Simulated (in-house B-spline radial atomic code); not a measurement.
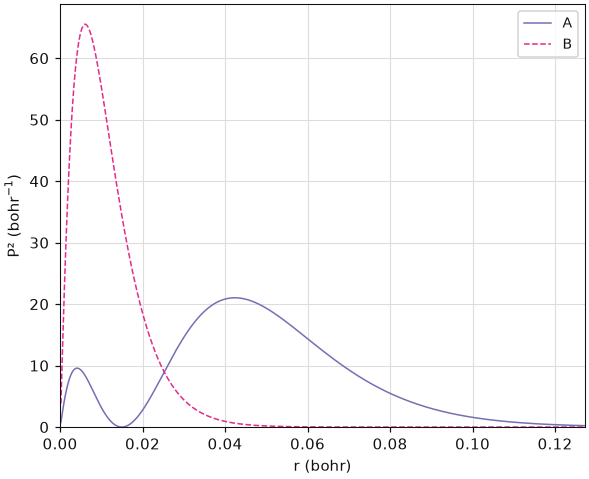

System: the Cf⁹⁵⁺ ion, configuration [He] 2s1 (high spin). The calculation used an in-house B-spline radial code at this level: scalar-relativistic (spin-free one-electron X2C) CAM-B3LYP, spin-polarised, spherical density, exact exchange averaged over the configuration, Fermi nucleus, basis-set limit. Radial functions and radii carry no picture-change correction.

```
Z = 98
electrons = 3.0
configuration = [He] 2s1
hamiltonian = x2c
method = camb3lyp
spin_polarised = True
nucleus = fermi
rms_radius = 5.843482606682491
mass_number = 251
atomic_mass = 251.079587171
speed_of_light = 137.035999084
exact_exchange = averaged over the configuration
```

The run was one of a batch (task.json lists them), launched with:
```bash
python run_scf.py task.json out
```

The plot shows the radial probability densities P² of 1s up and 2s up.

### Which curve belongs to which orbital?

A is 2s up; B is 1s up. 1s up: outer maximum at 0.00608 bohr, ⟨r⟩ = 0.0114 bohr, 0 nodes, eigenvalue −149.7 keV; 2s up: outer maximum at 0.0424 bohr, ⟨r⟩ = 0.0489 bohr, 1 node, eigenvalue −38.37 keV.

The run behind this took 0.17 s on one thread (processor not recorded).
